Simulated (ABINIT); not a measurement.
# MgO (P6_3mc): G0W0 with ABINIT, start to end, part 3 of 3

Aim: the G0W0 gap of MgO (P6_3mc) on PBEsol, step by step.

ABINIT 10.8.3; PBEsol and many-body steps on it, plane waves. Known limits of the many-body steps: not at the basis limit; coarse k mesh.

So far. Step 4 (Empty states on the mesh, 3×3×4 mesh, 186 bands): On this mesh the gap is 3.365 eV. Step 5 (Screening, 3×3×4 mesh, 178 bands, screening to 179.6 eV): Local fields lower ε∞ by 7 %. On a Γ-centred mesh this coarse the value itself is usually too large, while a short band sum pulls it down.

**6. Self-energy, 3×3×4 mesh, 178 bands, screening to 179.6 eV**

The self-energy is evaluated for the states that the input lists, and the levels follow from it, in one-shot runs by the linearised quasiparticle equation.

This step: G0W0 on PBEsol, plane waves, norm-conserving pseudopotentials.

The input, run.abi:

```
acell 3*1.0 Angstrom
rprim 
  3.307786986490 0.000000000027 0.000000000000
  -1.653893493269 2.864627560595 0.000000000000
  0.000000000000 0.000000000000 4.982881670000
ntypat 2
znucl 12 8
natom 4
typat 1 1 2 2
xred 
  0.333333333333 0.666666666667 0.002159740000
  0.666666666667 0.333333333333 0.502159740000
  0.333333333333 0.666666666667 0.402440260000
  0.666666666667 0.333333333333 0.902440260000
pp_dirpath "pseudos"
pseudos "Mg.upf, O.upf"
ecut 38
ngkpt 3 3 4
nshiftk 1
shiftk 0 0 0
kptopt 1
chksymbreak 0
istwfk *1
occopt 1
irdwfk 1
optdriver 4
nband 178
gwcalctyp 0
ecutsigx 38
symsigma 1
nkptgw 9
kptgw 
  0.0000000000 0.0000000000 0.0000000000
  0.3333333333 0.0000000000 0.0000000000
  0.3333333333 0.3333333333 0.0000000000
  0.0000000000 0.0000000000 0.2500000000
  0.3333333333 0.0000000000 0.2500000000
  0.3333333333 0.3333333333 0.2500000000
  0.0000000000 0.0000000000 0.5000000000
  0.3333333333 0.0000000000 0.5000000000
  0.3333333333 0.3333333333 0.5000000000
bdgw 
  11 30
  11 30
  11 30
  11 30
  11 30
  11 30
  11 30
  11 30
  11 30
ecuteps 6.6
irdscr 1
ppmodel 1
indata_prefix "in"
outdata_prefix "out"
tmpdata_prefix "tmp"
```

Launch:

```sh
$ OMP_NUM_THREADS=1 mpirun -n 4 abinit run.abi > log
```

Numbers of over 12 decimals in the logs are rounded to 6 here.

Output:

```text
.Version 10.8.3 of ABINIT. v10.8.2 released Aug 2026.

 Symmetries : space group P6_3 m c (#186); Bravais hP (primitive hexag.)
[... echo of the input left out ...]
== DATASET  1 ==================================================================
-   mpi_nproc: 4, omp_nthreads: 1 (-1 if OMP is not activated)

--- !DatasetInfo
iteration_state: {dtset: 1, }
dimensions: {natom: 4, nkpt: 9, mband: 178, nsppol: 1, nspinor: 1, nspden: 1, mpw: 3588, }
cutoff_energies: {ecut:  38.0, pawecutdg:  -1.0, }
electrons: {nelect:   3.20000000E+01, charge:   0.00000000E+00, occopt:   1.00000000E+00, tsmear:   1.00000000E-02, }

 SIGMA: Calculation of the GW corrections

 Based on a program developped by R.W. Godby, V. Olevano, G. Onida, and L. Reining.
 Incorporated in ABINIT by V. Olevano, G.-M. Rignanese, and M. Torrent.
.Using double precision arithmetic ; gwpc =  8

[... cell and pseudopotentials left out ...]
--------------------------------------------------------------------------------

 ==== K-mesh for the wavefunctions ====
 Number of points in the irreducible wedge :     9
[... list of points left out ...]
 Together with 12 symmetry operations and time-reversal symmetry
 yields    36 points in the full Brillouin Zone.

 ==== Q-mesh for screening function ====
 Number of points in the irreducible wedge :     9
[... list of points left out ...]
 Together with 12 symmetry operations and time-reversal symmetry
 yields    36 points in the full Brillouin Zone.

 vcoul_init : cutoff-mode = AUXILIARY_FUNCTION
 q-points for optical limit:   1
     1)      0.000010    0.000020    0.000030
 setmesh: FFT mesh size selected  =    32x   32x   54
          total number of points  =        55296

 Number of electrons calculated from density =   32.0000; Expected =   32.0000
 average of density, n =  0.100431
 r_s =    1.3346
 omega_plasma =   30.5696 [eV]

 === KS Band Gaps ===
  >>>> For spin  1
   Minimum direct gap =   3.3649 [eV], located at k-point      :   0.0000  0.0000  0.0000
   Fundamental gap    =   3.3649 [eV], Top of valence bands at :   0.0000  0.0000  0.0000
                                       Bottom of conduction at :   0.0000  0.0000  0.0000
 SIGMA fundamental parameters:
 PLASMON POLE MODEL  1
 number of plane-waves for SigmaX                 3549
 number of plane-waves for SigmaC and W            263
 number of plane-waves for wavefunctions          3549
 number of bands                                   178
 number of independent spin polarizations            1
 number of spinorial components                      1
 number of k-points in IBZ                           9
 number of q-points in IBZ                           9
 number of symmetry operations                      12
 number of k-points in BZ                           36
 number of q-points in BZ                           36
 number of frequencies for dSigma/dE                 9
 frequency step for dSigma/dE [eV]                0.25
 number of omega for Sigma on real axis              0
 max omega for Sigma on real axis  [eV]           0.00
 zcut for avoiding poles [eV]                     0.10

 EPSILON^-1 parameters (SCR file):
 dimension of the eps^-1 matrix on file            263
 dimension of the eps^-1 matrix used               263
 number of plane-waves for wavefunctions          3549
 number of bands                                   178
 number of q-points in IBZ                           9
 number of frequencies                               2
 number of real frequencies                          1
 number of imag frequencies                          1

 matrix elements of self-energy operator (all in [eV])

 Perturbative Calculation

--- !SelfEnergy_ee
iteration_state: {dtset: 1, }
kpoint     : [   0.000,    0.000,    0.000, ]
spin       : 1
KS_gap     :    3.365
QP_gap     :    5.388
Delta_QP_KS:    2.024
data: !SigmaeeData |
     Band     E0 <VxcDFT>   SigX SigC(E0)      Z dSigC/dE  Sig(E)    E-E0       E
       11  -1.057 -15.395 -21.248   3.842   0.789  -0.267 -16.982  -1.587  -2.644
       12   1.470 -18.833 -24.410   3.979   0.790  -0.265 -20.096  -1.262   0.208
       13   1.470 -18.833 -24.410   3.979   0.790  -0.265 -20.096  -1.262   0.208
       14   1.814 -19.089 -24.542   3.927   0.792  -0.263 -20.297  -1.208   0.606
       15   1.814 -19.089 -24.542   3.927   0.792  -0.263 -20.297  -1.208   0.606
       16   2.259 -19.446 -24.496   3.713   0.794  -0.259 -20.508  -1.062   1.196
       17   5.624 -10.881  -6.769  -2.991   0.857  -0.167  -9.920   0.961   6.585
       18  10.677 -10.755  -5.478  -3.761   0.856  -0.168  -9.457   1.298  11.975
       19  12.475 -13.339  -7.495  -3.867   0.825  -0.213 -11.709   1.630  14.105
       20  16.262  -9.534  -3.665  -4.165   0.854  -0.170  -8.078   1.456  17.718
[...]
--- !SelfEnergy_ee
iteration_state: {dtset: 1, }
kpoint     : [   0.333,    0.000,    0.000, ]
spin       : 1
KS_gap     :    6.847
QP_gap     :    9.341
Delta_QP_KS:    2.494
data: !SigmaeeData |
     Band     E0 <VxcDFT>   SigX SigC(E0)      Z dSigC/dE  Sig(E)    E-E0       E
[...]
--- !SelfEnergy_ee
iteration_state: {dtset: 1, }
kpoint     : [   0.333,    0.333,    0.000, ]
spin       : 1
KS_gap     :    9.366
QP_gap     :   12.126
Delta_QP_KS:    2.760
data: !SigmaeeData |
     Band     E0 <VxcDFT>   SigX SigC(E0)      Z dSigC/dE  Sig(E)    E-E0       E
[...]
--- !SelfEnergy_ee
iteration_state: {dtset: 1, }
kpoint     : [   0.000,    0.000,    0.250, ]
spin       : 1
KS_gap     :    4.760
QP_gap     :    7.040
Delta_QP_KS:    2.280
data: !SigmaeeData |
     Band     E0 <VxcDFT>   SigX SigC(E0)      Z dSigC/dE  Sig(E)    E-E0       E
[...]
--- !SelfEnergy_ee
iteration_state: {dtset: 1, }
kpoint     : [   0.333,    0.000,    0.250, ]
spin       : 1
KS_gap     :    6.941
QP_gap     :    9.406
Delta_QP_KS:    2.465
data: !SigmaeeData |
     Band     E0 <VxcDFT>   SigX SigC(E0)      Z dSigC/dE  Sig(E)    E-E0       E
[...]
--- !SelfEnergy_ee
iteration_state: {dtset: 1, }
kpoint     : [   0.333,    0.333,    0.250, ]
spin       : 1
KS_gap     :    8.929
QP_gap     :   11.586
Delta_QP_KS:    2.657
data: !SigmaeeData |
     Band     E0 <VxcDFT>   SigX SigC(E0)      Z dSigC/dE  Sig(E)    E-E0       E
[...]
--- !SelfEnergy_ee
iteration_state: {dtset: 1, }
kpoint     : [   0.000,    0.000,    0.500, ]
spin       : 1
KS_gap     :    6.505
QP_gap     :    9.005
Delta_QP_KS:    2.500
data: !SigmaeeData |
     Band     E0 <VxcDFT>   SigX SigC(E0)      Z dSigC/dE  Sig(E)    E-E0       E
[...]
--- !SelfEnergy_ee
iteration_state: {dtset: 1, }
kpoint     : [   0.333,    0.000,    0.500, ]
spin       : 1
KS_gap     :    7.865
QP_gap     :   10.397
Delta_QP_KS:    2.532
data: !SigmaeeData |
     Band     E0 <VxcDFT>   SigX SigC(E0)      Z dSigC/dE  Sig(E)    E-E0       E
[...]
--- !SelfEnergy_ee
iteration_state: {dtset: 1, }
kpoint     : [   0.333,    0.333,    0.500, ]
spin       : 1
KS_gap     :    8.720
QP_gap     :   11.241
Delta_QP_KS:    2.521
data: !SigmaeeData |
     Band     E0 <VxcDFT>   SigX SigC(E0)      Z dSigC/dE  Sig(E)    E-E0       E
[...]
26  20.855 -11.190  -4.349  -4.741   0.841  -0.190  -9.425   1.765  22.620
       27  22.838 -10.752  -3.868  -4.965   0.828  -0.208  -9.164   1.589  24.427
       28  22.838 -10.752  -3.868  -4.965   0.828  -0.208  -9.164   1.589  24.427
       29  26.196 -11.947  -4.414  -5.418   0.809  -0.236 -10.236   1.711  27.907
       30  26.196 -11.947  -4.414  -5.418   0.809  -0.236 -10.236   1.711  27.907

 New Fermi energy :        1.429740E-01 Ha ,    3.890520E+00 eV

 === QP Band Gaps ===
  >>>> For spin  1
   Minimum direct gap =   5.3884 [eV], located at k-point      :   0.0000  0.0000  0.0000
   Fundamental gap    =   5.3884 [eV], Top of valence bands at :   0.0000  0.0000  0.0000
                                       Bottom of conduction at :   0.0000  0.0000  0.0000

== END DATASET(S) ==============================================================
================================================================================

 -outvars: echo values of variables after computation  --------
           etotal      0.0000000000E+00
            nband         178
             nkpt           9
          spgroup         186
 [... the other variables as echoed above ...]

 Calculation completed.
```

Run time: 5.8 min. Hardware: 4 MPI ranks of Arm Neoverse V2, shared host; peak memory 1.3 GiB.

Numbers from this step:

```yaml
g0w0_gap_on_the_mesh: 5.389 eV
starting_gap_on_the_mesh: 3.365 eV
k_of_the_valence_top: 0, 0, 0
k_of_the_conduction_bottom: 0, 0, 0
z_at_the_valence_top: 0.794
z_at_the_conduction_bottom: 0.857
least_direct_g0w0_gap_on_the_computed_points: 5.389 eV
```

The gap on the mesh goes from 3.36 eV to 5.39 eV, a correction of +2.02 eV.

Limits: finite bands, cutoff and mesh; coarse k mesh. v1 is the top filled band, c1 the lowest empty one. The levels before and after the correction (eV, zero at the valence-band top of each column):

```
           conduction bottom  valence top
Kohn-Sham               3.36         0.00
     G0W0               5.39         0.00
```

```csv
,level,energy (eV)
Kohn-Sham,Γ v4,-0.788
Kohn-Sham,Γ v3-v2,-0.445
Kohn-Sham,Γ v1,0.000
Kohn-Sham,Γ c1,3.365
Kohn-Sham,Γ c2,8.419
Kohn-Sham,Γ c3,10.216
Kohn-Sham,Γ c4,14.004
G0W0,Γ v4,-0.988
G0W0,Γ v3-v2,-0.590
G0W0,Γ v1,0.000
G0W0,Γ c1,5.389
G0W0,Γ c2,10.779
G0W0,Γ c3,12.909
G0W0,Γ c4,16.522
```

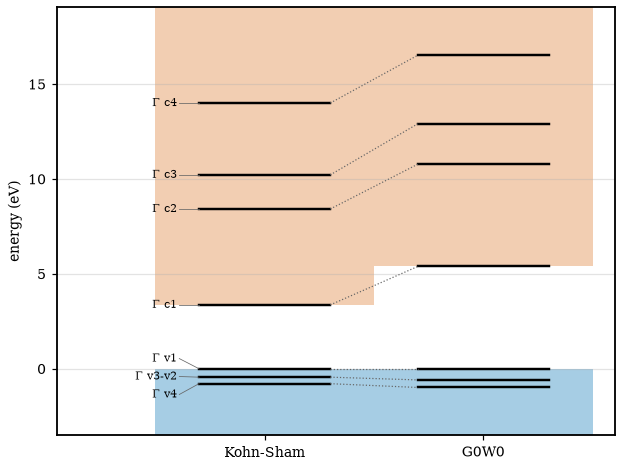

Levels before and after the correction. Shaded: valence and conduction bands.

**7. Where the time went**

Times are wall times on 4 MPI ranks of Arm Neoverse V2, shared host, good to a factor of about two.

| step | time | share | memory (GiB) |
| --- | --- | --- | --- |
| ground state | 17 s | 3 % | 0.31 |
| bands along the symmetry lines | 20 s | 4 % | 0.36 |
| empty states on the mesh | 1.7 min | 19 % | 3.0 |
| screening | 53 s | 10 % | 1.1 |
| self-energy | 5.8 min | 64 % | 1.3 |

**8. Results**

| Property | Result |
| --- | --- |
| PBEsol gap | 3.36 eV, direct |
| G0W0 gap on the mesh | 5.39 eV |
| GW settings | 3×3×4 mesh, 178 bands, screening to 179.6 eV, Godby-Needs plasmon pole |
| known limits | not at the basis limit; coarse k mesh |

G0W0 moves the gap on the mesh from 3.36 eV to 5.39 eV (+2.02 eV), with Z of 0.79 and 0.86 at the edges. Local fields lower the RPA ε∞ on this mesh from 3.32 to 3.07; a Γ-centred mesh this coarse tends to raise both, most where the direct gap is narrow, while a short band sum lowers them. The dearest step here is «self-energy». Bands and cutoff are finite, so the gap is not at the basis limit. The miss can reach some tenths of an eV and take either sign; the mesh is an error of its own. The 3×3×4 mesh is coarse for this cell, which bears on the long-range parts of exchange and screening.

[Paths, hosts, dates, memory and timing lines, banners, echoed tables and standing remarks are left out of the program output.]

[Logs are printed without paths, hosts, clocks, repeated set-up lines and the standing remarks that a program may print on its own settings, such as how far it seeks lower states.]

[Runs of the session that timed out or met a known fault of the program may be left out.]

[Hosts, paths, dates, database ids (printed as entryN), source tags and the programs' standing remarks are cut or masked in the printed files.]

[G0W0 gaps are taken among the corrected bands and points alone; a level outside them can change the order at an edge.]

[Where the unnamed code stands beside ABINIT at settings called matched, ABINIT's density can come from a denser mesh and the files from another edition; pairs whose starting gaps differed by over 0.03 eV were left out, so agreement reads better than it is.]
